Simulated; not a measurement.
# Ga3Pt2: element swaps in one structure, part 2 of 4

What happens to the structure of Ga3Pt2 under Ga → In, Pt → Pd? Each swap replaces an element on all its sites; cell and atoms are relaxed again.

DFT r2SCAN, scalar-relativistic, plane waves, PAW.

## 3. Full relaxation

input.yaml

```yaml
crystal:
  lattice:
    - [4.2200012107, 0.0, 0.0]
    - [-2.1100006054, 3.6546282525, 0.0]
    - [0.0, 0.0, 5.17]
  atoms:
    - { symbol: Ga, position: [0.0, 0.0, 0.0] }
    - { symbol: Ga, position: [0.3333333333, 0.6666666667, 0.633] }
    - { symbol: Ga, position: [0.6666666667, 0.3333333333, 0.367] }
    - { symbol: Pt, position: [0.3333333333, 0.6666666667, 0.16] }
    - { symbol: Pt, position: [0.6666666667, 0.3333333333, 0.84] }
basis:
  ecutwfc: 500
kpoints:
  mp_grid: { grid: [12, 12, 8] }
hamiltonian:
  xc: r2scan
scf:
  occupations: { method: gaussian, width: 0.1 }
output:
  forces: true
  stress: true
  eigenvalues: true
  write_density: true
  write_potential: true
  elf: true
  volumetric_format: npy
relax:
  adjacent_minimum: "off"
  f_tol: 0.005
  max_steps: 80
  cell: { stress_tol: 0.05 }
```

Launch:

```bash
$ dft run input.yaml --threads 1 --pin off --max-ram 2560MiB --backend cpu --events-out ev --progress --plain --runs-dir out
```

Output:

```text
Warning: RAYON_NUM_THREADS=1 ignored (pool sized by the plan → 1); use --threads N
Engine: dft, aarch64-unknown-linux-gnu
Pseudopotentials: kind: paw
Pseudopotential: Ga, paw, valence charge 13, recommended cutoff 500 eV (meta_gga), Ga.paw
Pseudopotential: Pt, paw, valence charge 18, recommended cutoff 500 eV (meta_gga), Pt.paw
Functional definition: r2SCAN
  parameter k0 = 0.174
  parameter k1 = 0.065
  parameter a1 = 4.9479
  exchange = r2scan_x(k0 = k0, k1 = k1, a1 = a1)
  correlation = r2scan_c
Crystal: 5 atoms, lattice volume = 79.735 Å³
Basis set: ecut = 500 eV, 2029 PW (Γ), exchange–correlation on 128×128×160 points (64 copies of the dense FFT grid, shifted against one another)
Bands: 45, of which v1, the nominal top of the filled ones, is band 38 counted from 1 (37 counted from 0)
Symmetry: 12 space group operations
Space group: P-3m1 (ITA 164), of the structure as read, at distance tolerance 4.3e-5 Å
k-points: 131 of 1152
Non-local potential: Ga, projectors of the file, l = 0: 2, l = 1: 2, l = 2: 3, l = 3: 1
Non-local potential: Pt, projectors of the file, l = 0: 3, l = 1: 2, l = 2: 2, l = 3: 1
PAW form: soft (Blöchl's): semilocal exchange-correlation on the pseudo side does not see the compensation charge
PAW frozen core: Ga, regenerated for the run's functional (the file was generated under x = pbe(κ = 0.804, μ = 0.2195149727645171), c = pbe(β = 0.06672455060314922))
PAW frozen core: Pt, regenerated for the run's functional (the file was generated under x = pbe(κ = 0.804, μ = 0.2195149727645171), c = pbe(β = 0.06672455060314922))
PAW one-centre angular grid: Ga, 590 points (default); XC on 160 Gauss nodes
PAW one-centre angular grid: Pt, 590 points (default); XC on 160 Gauss nodes
Initial density: superposition of atomic densities (neutral atoms: chi_scale 0, normalization atom), corrected by the library's trained network
Initial wavefunctions: pseudopotential atomic-orbital guess
Functional: x = r2scan, c = r2scan; τ floored in thin density (d = 2e-4 eV/Å³)
SCF iter   1: F=—  HF=-36447.535574 eV  |F-HF|=—  |Δ(HF+E_count)|=         —  Δρ=1.46e-2  dr2=1.65e-1  dr2_τ=4.65e-2  ethr=1.77e-3  ⟨swp⟩=6.6  Hψ=22043  notcnv=0  defer=2
preconditioner: auto → LDOS  [metal: Δε(μ)=0.007 eV  Ē_g=14.948 eV  σ=0.100 eV  W_gap=0.04  n_scr=22 (ndim 8)  ℏωp=31.9 eV  f_vac=0.029  D(μ)=1.60/eV (n_scr^D=8)  β→1.0]
SCF iter   2: F=—  HF=-36447.581514 eV  |F-HF|=—  |Δ(HF+E_count)|=   4.59e-2  Δρ=1.06e-2  dr2=7.42e-2  dr2_τ=1.34e-2  ethr=2.21e-4  ⟨swp⟩=2.2  Hψ=11490  notcnv=0  defer=322
SCF iter   3: F=—  HF=-36447.530028 eV  |F-HF|=—  |Δ(HF+E_count)|=   5.15e-2  Δρ=2.23e-3  dr2=1.96e-3  dr2_τ=2.77e-4  ethr=9.89e-5  ⟨swp⟩=2.0  Hψ=10098  notcnv=0  defer=322
SCF iter   4: F=—  HF=-36447.530398 eV  |F-HF|=—  |Δ(HF+E_count)|=   3.70e-4  Δρ=7.43e-4  dr2=7.20e-4  dr2_τ=1.31e-4  ethr=2.61e-6  ⟨swp⟩=2.0  Hψ=10477  notcnv=0  defer=322
SCF iter   5: F=—  HF=-36447.530254 eV  |F-HF|=—  |Δ(HF+E_count)|=   1.44e-4  Δρ=1.47e-4  dr2=1.16e-5  dr2_τ=1.27e-6  ethr=9.61e-7  ⟨swp⟩=2.0  Hψ=9366  notcnv=0  defer=322
SCF iter   6: F=—  HF=-36447.530262 eV  |F-HF|=—  |Δ(HF+E_count)|=   8.57e-6  Δρ=3.90e-5  dr2=1.76e-6  dr2_τ=2.03e-7  ethr=1.54e-8  ⟨swp⟩=2.1  Hψ=8625  notcnv=0  defer=322
SCF iter   7: F=—  HF=-36447.530262 eV  |F-HF|=—  |Δ(HF+E_count)|=   1.20e-7  Δρ=1.31e-5  dr2=1.16e-7  dr2_τ=9.54e-9  ethr=2.35e-9  ⟨swp⟩=2.3  Hψ=8826  notcnv=0  defer=322
SCF iter   8: F=-36447.530262 eV  HF=-36447.530262 eV  |F-HF|=4.43e-9  |Δ(HF+E_count)|=   4.52e-8  Δρ=3.02e-6  dr2=3.67e-9  dr2_τ=3.48e-10  ethr=1.33e-10  ⟨swp⟩=13.1  Hψ=41941  notcnv=0
SCF 1 converged in 8 iterations: F = -36447.530262 eV  dr2 = 3.67e-9
relax step   1: F+E_penalty+E_count = -36447.53026209 eV  Δ(F+E_penalty+E_count) = +0.000e0 eV  max|allowed force component| = 5.841e-1 eV/Å  Δτ_max = 0.0000 Å  P = +4.457 GPa  Ω = 79.735 Å³  (8 SCF iters, dr2 threshold 1.00e-7 eV, accepted)
Crystal: 5 atoms, lattice volume = 82.740 Å³
Basis set: ecut = 500 eV, 2149 PW (Γ), exchange–correlation on 128×128×160 points (64 copies of the dense FFT grid, shifted against one another)
Initial density: handed on by an earlier stage of this run
Initial wavefunctions: those handed on with the density
iter 1 solved again at ethr=7.22e-5 eV; its pass at ethr=3.10e-3 eV (dr2=5.42e-2 eV) is discarded
SCF iter   1: F=—  HF=-36447.271176 eV  |F-HF|=—  |Δ(HF+E_count)|=         —  Δρ=9.17e-3  dr2=5.53e-2  dr2_τ=4.97e-1  ethr=7.22e-5  ⟨swp⟩=1.2  Hψ=26603  notcnv=0
preconditioner: auto → LDOS  [metal: Δε(μ)=0.028 eV  Ē_g=14.590 eV  σ=0.100 eV  W_gap=0.15  n_scr=22 (ndim 8)  ℏωp=31.4 eV  f_vac=0.036  D(μ)=1.60/eV (n_scr^D=8)  β→1.0]
SCF iter   2: F=—  HF=-36447.598434 eV  |F-HF|=—  |Δ(HF+E_count)|=   3.27e-1  Δρ=7.40e-3  dr2=6.42e-2  dr2_τ=7.40e-3  ethr=7.22e-5  ⟨swp⟩=2.6  Hψ=11991  notcnv=0  defer=2
SCF iter   3: F=—  HF=-36447.583741 eV  |F-HF|=—  |Δ(HF+E_count)|=   1.47e-2  Δρ=1.81e-3  dr2=2.17e-3  dr2_τ=3.97e-5  ethr=7.22e-5  ⟨swp⟩=2.7  Hψ=10873  notcnv=0  defer=134
SCF iter   4: F=—  HF=-36447.583839 eV  |F-HF|=—  |Δ(HF+E_count)|=   9.76e-5  Δρ=5.75e-4  dr2=3.31e-4  dr2_τ=4.61e-5  ethr=2.89e-6  ⟨swp⟩=2.0  Hψ=10454  notcnv=0  defer=134
SCF iter   5: F=—  HF=-36447.583790 eV  |F-HF|=—  |Δ(HF+E_count)|=   4.90e-5  Δρ=2.37e-4  dr2=3.64e-5  dr2_τ=9.93e-6  ethr=4.42e-7  ⟨swp⟩=2.0  Hψ=10456  notcnv=0  defer=134
SCF iter   6: F=—  HF=-36447.583777 eV  |F-HF|=—  |Δ(HF+E_count)|=   1.29e-5  Δρ=7.15e-5  dr2=3.17e-6  dr2_τ=2.52e-7  ethr=4.85e-8  ⟨swp⟩=2.0  Hψ=9945  notcnv=0  defer=134
SCF iter   7: F=-36447.583776 eV  HF=-36447.583777 eV  |F-HF|=3.11e-7  |Δ(HF+E_count)|=   7.30e-7  Δρ=2.37e-5  dr2=4.21e-7  dr2_τ=1.99e-8  ethr=6.67e-10  ⟨swp⟩=12.3  Hψ=56546  notcnv=0
SCF 2 converged in 7 iterations: F = -36447.583776 eV  dr2 = 4.21e-7
relax step   2: F+E_penalty+E_count = -36447.58377621 eV  Δ(F+E_penalty+E_count) = -5.351e-2 eV  max|allowed force component| = 1.126e-1 eV/Å  Δτ_max = 0.0497 Å  P = -1.536 GPa  Ω = 82.740 Å³  energy of the carried Pulay correction = -1.460e-3 eV  (7 SCF iters, dr2 threshold 5.00e-7 eV, accepted)
Crystal: 5 atoms, lattice volume = 81.996 Å³
Basis set: ecut = 500 eV, 2125 PW (Γ), exchange–correlation on 128×128×160 points (64 copies of the dense FFT grid, shifted against one another)
iter 1 solved again at ethr=2.35e-6 eV; its pass at ethr=3.10e-3 eV (dr2=1.76e-3 eV) is discarded
SCF iter   1: F=—  HF=-36447.581193 eV  |F-HF|=—  |Δ(HF+E_count)|=         —  Δρ=1.23e-3  dr2=1.62e-3  dr2_τ=9.93e-3  ethr=2.35e-6  ⟨swp⟩=2.0  Hψ=25655  notcnv=0
preconditioner: auto → LDOS  [metal: Δε(μ)=0.020 eV  Ē_g=14.664 eV  σ=0.100 eV  W_gap=0.11  n_scr=22 (ndim 8)  ℏωp=31.5 eV  f_vac=0.034  D(μ)=1.53/eV (n_scr^D=8)  β→1.0]
SCF iter   2: F=—  HF=-36447.590314 eV  |F-HF|=—  |Δ(HF+E_count)|=   9.12e-3  Δρ=1.24e-3  dr2=1.62e-3  dr2_τ=2.98e-4  ethr=2.16e-6  ⟨swp⟩=2.0  Hψ=10743  notcnv=0
SCF iter   3: F=—  HF=-36447.589950 eV  |F-HF|=—  |Δ(HF+E_count)|=   3.64e-4  Δρ=1.61e-4  dr2=1.54e-5  dr2_τ=1.58e-6  ethr=2.16e-6  ⟨swp⟩=2.0  Hψ=7456  notcnv=0
SCF iter   4: F=—  HF=-36447.589954 eV  |F-HF|=—  |Δ(HF+E_count)|=   3.53e-6  Δρ=3.37e-5  dr2=2.19e-6  dr2_τ=5.32e-8  ethr=2.05e-8  ⟨swp⟩=2.0  Hψ=10506  notcnv=0
SCF iter   5: F=-36447.589953 eV  HF=-36447.589953 eV  |F-HF|=4.70e-7  |Δ(HF+E_count)|=   5.45e-7  Δρ=2.36e-5  dr2=4.57e-7  dr2_τ=3.31e-8  ethr=6.67e-10  ⟨swp⟩=11.3  Hψ=55783  notcnv=0
SCF 3 converged in 5 iterations: F = -36447.589953 eV  dr2 = 4.57e-7
relax step   3: F+E_penalty+E_count = -36447.58995267 eV  Δ(F+E_penalty+E_count) = -6.176e-3 eV  max|allowed force component| = 4.363e-2 eV/Å  Δτ_max = 0.0034 Å  P = -0.235 GPa  Ω = 81.996 Å³  energy of the carried Pulay correction = -1.103e-3 eV  (5 SCF iters, dr2 threshold 5.00e-7 eV, accepted)
[... 8 lines left out ...]
relax step   4: F+E_penalty+E_count = -36447.59078922 eV  Δ(F+E_penalty+E_count) = -8.366e-4 eV  max|allowed force component| = 1.116e-2 eV/Å  Δτ_max = 0.0022 Å  P = +0.060 GPa  Ω = 81.821 Å³  energy of the carried Pulay correction = -1.019e-3 eV  (4 SCF iters, dr2 threshold 5.00e-7 eV, accepted)
[... 10 lines left out ...]
relax step   5: F+E_penalty+E_count = -36447.59126186 eV  Δ(F+E_penalty+E_count) = -4.726e-4 eV  max|allowed force component| = 2.278e-2 eV/Å  Δτ_max = 0.0072 Å  P = +0.100 GPa  Ω = 81.777 Å³  energy of the carried Pulay correction = -9.983e-4 eV  (5 SCF iters, dr2 threshold 2.40e-7 eV, accepted)
[... 9 lines left out ...]
relax step   6: F+E_penalty+E_count = -36447.59135171 eV  Δ(F+E_penalty+E_count) = -8.985e-5 eV  max|allowed force component| = 2.599e-3 eV/Å  Δτ_max = 0.0004 Å  P = -0.002 GPa  Ω = 81.819 Å³  energy of the carried Pulay correction = -1.018e-3 eV  (4 SCF iters, dr2 threshold 2.03e-7 eV, accepted)
Initial wavefunctions: pseudopotential atomic-orbital guess (no wavefunctions were taken with the density)
iter 1 solved again at ethr=4.06e-8 eV; its pass at ethr=3.10e-3 eV (dr2=3.04e-5 eV) is discarded
SCF iter   1: F=—  HF=-36447.592222 eV  |F-HF|=—  |Δ(HF+E_count)|=         —  Δρ=2.09e-4  dr2=1.59e-6  dr2_τ=3.81e-6  ethr=4.06e-8  ⟨swp⟩=4.0  Hψ=39233  notcnv=0
preconditioner: auto → LDOS  [metal: Δε(μ)=0.024 eV  Ē_g=14.674 eV  σ=0.100 eV  W_gap=0.13  n_scr=22 (ndim 8)  ℏωp=31.5 eV  f_vac=0.033  D(μ)=1.33/eV (n_scr^D=8)  β→1.0]
SCF iter   2: F=—  HF=-36447.592455 eV  |F-HF|=—  |Δ(HF+E_count)|=   2.33e-4  Δρ=2.13e-5  dr2=2.54e-7  dr2_τ=3.74e-8  ethr=2.12e-9  ⟨swp⟩=2.0  Hψ=10807  notcnv=0
SCF iter   3: F=—  HF=-36447.592455 eV  |F-HF|=—  |Δ(HF+E_count)|=   2.03e-7  Δρ=1.63e-5  dr2=1.29e-7  dr2_τ=7.45e-9  ethr=3.38e-10  ⟨swp⟩=2.0  Hψ=10526  notcnv=0
SCF iter   4: F=—  HF=-36447.592455 eV  |F-HF|=—  |Δ(HF+E_count)|=   3.82e-8  Δρ=5.85e-6  dr2=1.98e-8  dr2_τ=9.62e-10  ethr=1.72e-10  ⟨swp⟩=2.0  Hψ=8969  notcnv=0
SCF iter   5: F=—  HF=-36447.592455 eV  |F-HF|=—  |Δ(HF+E_count)|=   1.15e-8  Δρ=1.16e-6  dr2=5.53e-10  dr2_τ=4.93e-11  ethr=2.64e-11  ⟨swp⟩=2.0  Hψ=9747  notcnv=0
SCF iter   6: F=-36447.592455 eV  HF=-36447.592455 eV  |F-HF|=0.00e0  |Δ(HF+E_count)|=  4.51e-10  Δρ=1.70e-7  dr2=1.09e-11  dr2_τ=1.12e-12  ethr=1.00e-12  ⟨swp⟩=5.2  Hψ=35322  notcnv=0
SCF 7 converged in 6 iterations: F = -36447.592455 eV  dr2 = 1.09e-11
relax step   7: F+E_penalty+E_count = -36447.59245493 eV  Δ(F+E_penalty+E_count) = -1.103e-3 eV  max|allowed force component| = 2.619e-3 eV/Å  Δτ_max = 0.0000 Å  P = +0.007 GPa  Ω = 81.819 Å³  stress off target by 1.67e-2 GPa  SCF on the basis re-selected at this cell (its energy is not comparable with the rows above)  (6 SCF iters)
basis re-selected at this cell: Δ(F+E_penalty+E_count) = -1.103e-3 eV, ΔP = +0.010 GPa vs the last step (what re-selecting the basis moved, of the pressure what is left beyond the Pulay correction that the steps carried, after the strain that the cell walked since its last selection, with what the two solves' SCF thresholds leave and, on support functions, any second-order correction that the steps lacked; it is no measure of the basis error at this ecutwfc). This SCF's stress stands 1.67e-2 GPa from its target on what of the cell is left free (relax.cell.stress_tol is 5.00e-2 GPa) and its largest allowed force component is 2.62e-3 eV/Å (relax.f_tol is 5.00e-3 eV/Å): within both
SCF converged after 6 iterations
Free energy (F): -36447.592455 eV
Harris-Foulkes:  -36447.592455 eV  (|F-HF|=0.00e0)
Internal energy: -36447.585798 eV  (E = F + TS)
E sigma→0 (E₀):  -36447.589127 eV
Entropy (-TS):   -0.006656 eV (-1.331 meV/atom)
Fermi energy:    15.510407 eV
--- Per-component energies (eV) ---
  E_band       = -503.120483
  E_kinetic    = 1625.878094
  E_local      = -9065.523766  (includes V_loc(G=0)·N_el)
  E_nonlocal   = 1685.792753
  E_hartree    = 3967.176711
  E_xc         = -689.451037
  E_vxc        = -858.376818  (∫ρ·V_xc dr)
  E_paw        = -24976.019714  (= ΣΔE_a)
  E_vpaw       = -1878.905977  (= ΣTr[D̂ρ^β])
  E_aug_tail   = 0.000180  (compensation charges beyond the density's cutoff)
  E_vtau       = 53.661356  (kinetic-family band-sum trace: ∫τ·v_τ [+ j·A + Jᵃ·Aᵃ] dr)
  E_ewald      = -8993.016821
  E_core_change = -2.422198  (= ΣΔE_core)
  E_smearing   = -0.006656  (= −TS)
  E_closure    = -0.000000  (closes the sum)
  Σ components = -36447.592455   (vs F -36447.592455, Δ=0.00e0)
--- Forces (eV/Å), atoms counted from 1 ---
  atom   1  Ga     0.00000000     0.00000000     0.00000000
  atom   2  Ga    -0.00000000    -0.00000000     0.00244387
  atom   3  Ga     0.00000000     0.00000000    -0.00244387
  atom   4  Pt     0.00000000     0.00000000     0.00261902
  atom   5  Pt    -0.00000000    -0.00000000    -0.00261902
  max |Σ_I F_I| component: 1.85e-17 eV/Å
--- Stress (GPa, compression-positive) ---
        0.016682      -0.000000       0.000000
       -0.000000       0.016682      -0.000000
        0.000000      -0.000000      -0.011422
  P = ⅓ Tr σ = 0.0073 GPa (0.073 kbar)
--- Band table (eV; the first three rows and the last of 131) ---
  k-point 0: bands = ["-85.4988", "-85.4931", "-39.1835", "-39.1537", "-39.1537", "-39.1359", "-39.1086", "-39.1086", "-0.3360", "-0.3360", "-0.2825", "-0.2575", "-0.2575", "-0.1967", "-0.1657", "-0.1657", "-0.1082", "-0.1082", "-0.0374", "-0.0133", "-0.0133", "0.0369", "0.0369", "3.4063", "7.7686", "8.6580", "9.6605", "9.6605", "10.6546", "10.6546", "11.5229", "11.5229", "12.8262", "12.8262", "13.2399", "13.6445", "17.4301", "17.4301", "17.4652", "18.0872", "19.9158", "19.9158", "20.9188", "21.1742", "21.1742"]
  k-point 1: bands = ["-85.4988", "-85.4931", "-39.1834", "-39.1537", "-39.1537", "-39.1361", "-39.1086", "-39.1086", "-0.3302", "-0.3302", "-0.2823", "-0.2586", "-0.2586", "-0.1868", "-0.1629", "-0.1629", "-0.1205", "-0.1205", "-0.0346", "-0.0170", "-0.0170", "0.0473", "0.0473", "3.4990", "7.4177", "8.8367", "9.6149", "9.6149", "10.6247", "10.6247", "11.6055", "11.6055", "12.6290", "12.8316", "12.8316", "14.4993", "17.0592", "17.4942", "17.4942", "18.4537", "19.9253", "19.9253", "20.6893", "21.1360", "21.1360"]
  k-point 2: bands = ["-85.4988", "-85.4931", "-39.1831", "-39.1536", "-39.1536", "-39.1366", "-39.1087", "-39.1087", "-0.3141", "-0.3141", "-0.2814", "-0.2607", "-0.2607", "-0.1631", "-0.1573", "-0.1573", "-0.1491", "-0.1491", "-0.0284", "-0.0226", "-0.0226", "0.0663", "0.0663", "3.7698", "6.7176", "9.0966", "9.5163", "9.5163", "10.5505", "10.5505", "11.8202", "11.8202", "12.1340", "12.8154", "12.8154", "15.2909", "16.9226", "17.6743", "17.6743", "18.9393", "19.9587", "19.9587", "20.2206", "21.0535", "21.0535"]
  k-point 130: bands = ["-85.4959", "-85.4959", "-39.1799", "-39.1799", "-39.1629", "-39.1124", "-39.1124", "-39.1021", "-0.2874", "-0.2874", "-0.2533", "-0.2364", "-0.2364", "-0.1937", "-0.1217", "-0.1217", "-0.1123", "-0.0695", "-0.0695", "-0.0689", "-0.0393", "-0.0393", "0.0177", "7.4769", "8.1398", "8.1398", "8.6542", "8.6542", "10.0463", "10.8738", "10.8738", "10.9163", "11.8694", "12.6056", "12.6056", "13.1301", "13.1536", "13.1536", "15.8250", "21.2416", "21.4961", "21.4961", "23.0095", "23.3601", "23.3601"]
--- Relaxed structure (6 steps of the walk, 6 accepted, 1 SCFs on fresh bases) ---
  F+E_penalty+E_count = -36447.59245493 eV   max|allowed force component| = 2.619e-3 eV/Å   (the final SCF, on the basis selected at the relaxed cell)
  cell:  # Å, volume = 81.8193 Å³
    - [4.238047384695903, 2.8991087652651115e-11, 3.389343471155402e-18]
    - [-2.119023692373058, 3.670256697574358, -6.778686942241243e-18]
    - [4.1523461418855745e-18, -7.192074488146406e-18, 5.260094332270629]
  atoms:
    - { symbol: Ga, position: [-2.1804682115947685e-35, -1.8389539429892996e-35, 1.5203995648974678e-20] }
    - { symbol: Ga, position: [0.33333333333333337, 0.6666666666666665, 0.6434900404117978] }
    - { symbol: Ga, position: [0.6666666666666666, 0.33333333333333326, 0.35650995958820225] }
    - { symbol: Pt, position: [0.33333333333333337, 0.6666666666666665, 0.16691975156740643] }
    - { symbol: Pt, position: [0.6666666666666666, 0.33333333333333326, 0.8330802484325938] }
```

Wall time 8.1 min (1 thread of Arm Neoverse V1, shared host); peak memory 0.85 GiB.

The steps of the relaxation:

| step | energy from step 1 (eV/cell) | largest force component (eV/Å) | pressure (GPa) | volume (Å³) |
| --- | --- | --- | --- | --- |
| 1 | 0.0000 | 0.5841 | 4.46 | 79.73 |
| 2 | -0.0535 | 0.1126 | -1.54 | 82.74 |
| 3 | -0.0597 | 0.0436 | -0.24 | 82.00 |
| 4 | -0.0605 | 0.0112 | 0.06 | 81.82 |
| 5 | -0.0610 | 0.0228 | 0.10 | 81.78 |
| 6 | -0.0611 | 0.0026 | 0.00 | 81.82 |
| 7 | -0.0622 | 0.0026 | 0.01 | 81.82 |

Step 1 is the start. Step 7 repeats the geometry before it on a plane-wave basis chosen anew for that cell, so its energy need not be comparable with the rows above.

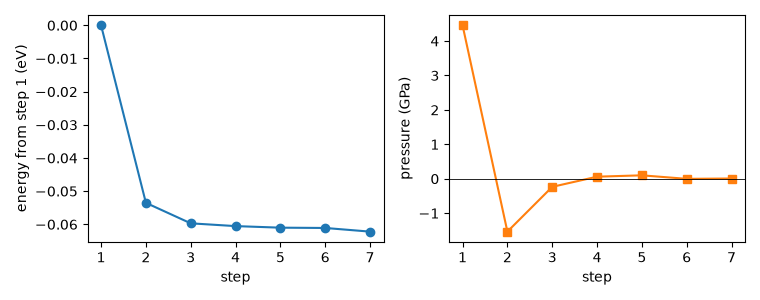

Energy and pressure along the relaxation.

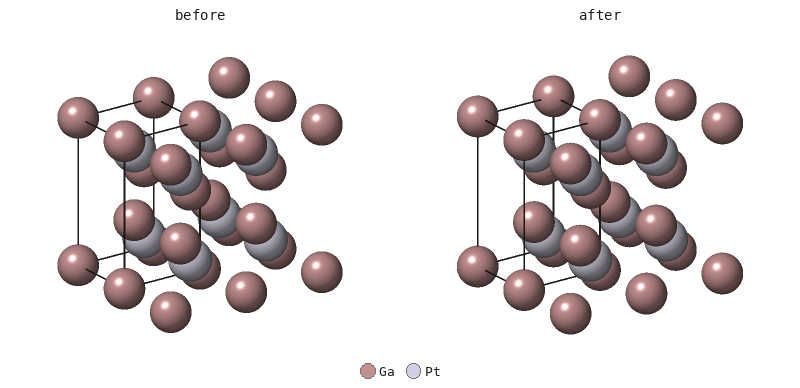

Before and after, at one scale.

|  | before | after | change |
| --- | --- | --- | --- |
| a (Å) | 4.220 | 4.238 | +0.4 % |
| b (Å) | 4.220 | 4.238 | +0.4 % |
| c (Å) | 5.170 | 5.260 | +1.7 % |
| volume (Å³/atom) | 15.95 | 16.36 | +2.6 % |
| shortest distance (Å) | 2.445 | 2.507 | +2.5 % |
| space group (0.01 Å) | P-3m1 | P-3m1 | same |

The run keeps the 12 symmetry operations of the start, so it could not have lowered the symmetry.

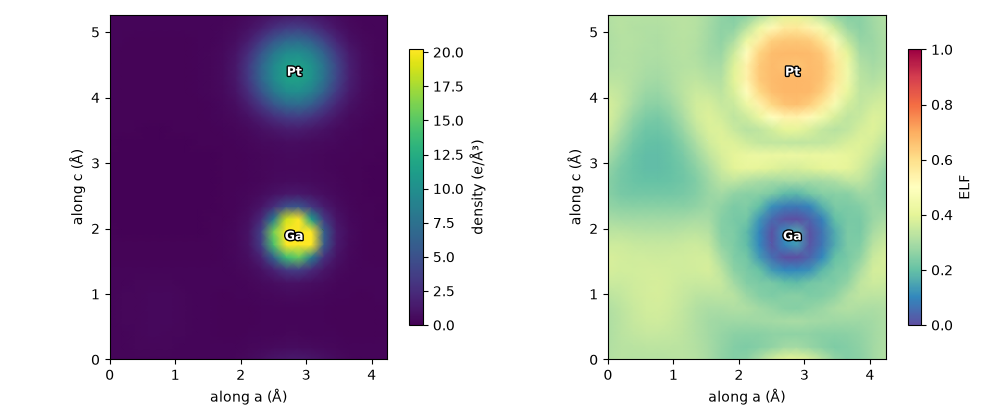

Density (left) and ELF (right) in a lattice plane of the grid's cell (edges 4.24 and 5.26 Å, at 0.333 of the third edge), which holds Ga and Pt. Only atoms in the plane are labelled; the density scale stops at 20.20 e/Å³. Both are smooth fields of the valence electrons: close to the nuclei they are not physical.

## 4. Swap Ga → In, Pt → Pd

The start of In3Pd2: fractional positions of relaxed Ga3Pt2, cell scaled by 1.069, a guess from tabulated radii.

(Continued in part 3 of 4.)
